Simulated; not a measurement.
# MoS₂: electron bands

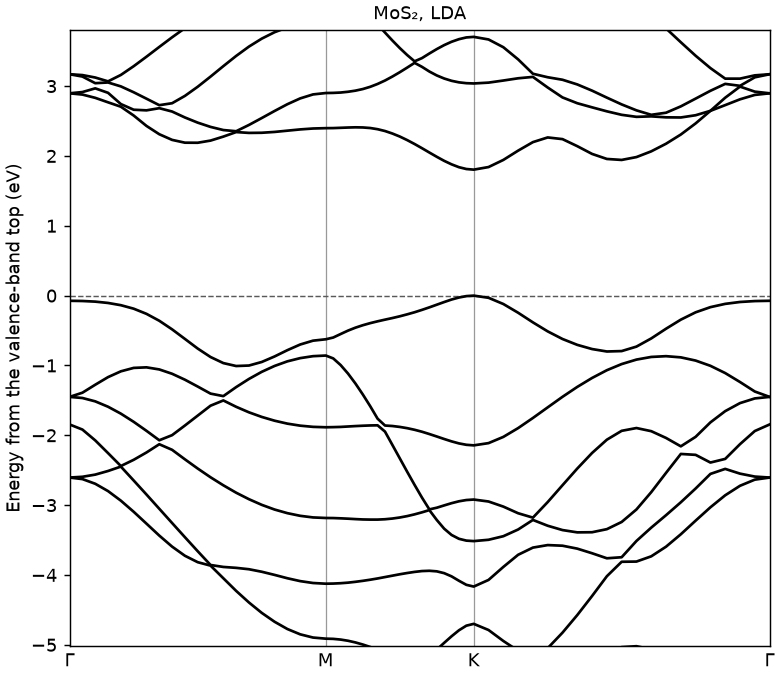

A single layer of MoS₂ with a hexagonal cell, 3.1 Å from its lowest to its highest nuclei, a = 3.141 Å in the plane. These bands were calculated with the LDA functional (a plane-wave cutoff of 420 eV and 10 × 10 × 1 k-points). Zero is the top of the valence band.

Both band edges lie at K on this path. The smallest gap on the path, 1.80 eV, is a vertical one to within 0.01 eV. Gaps from LDA tend to fall short of measured ones, often by a third or more. The run leaves out spin–orbit coupling, which splits some of these bands by up to a few tenths of an eV.

Cost of the run (SCF, optical response and bands, LDA, MoS2, 3 atoms, k-mesh 10×10×1, cutoff 420 eV, dense mesh 21×21×1): 19 s of wall time on 4 threads of Intel Xeon at 2.60GHz (Ice Lake), shared host.
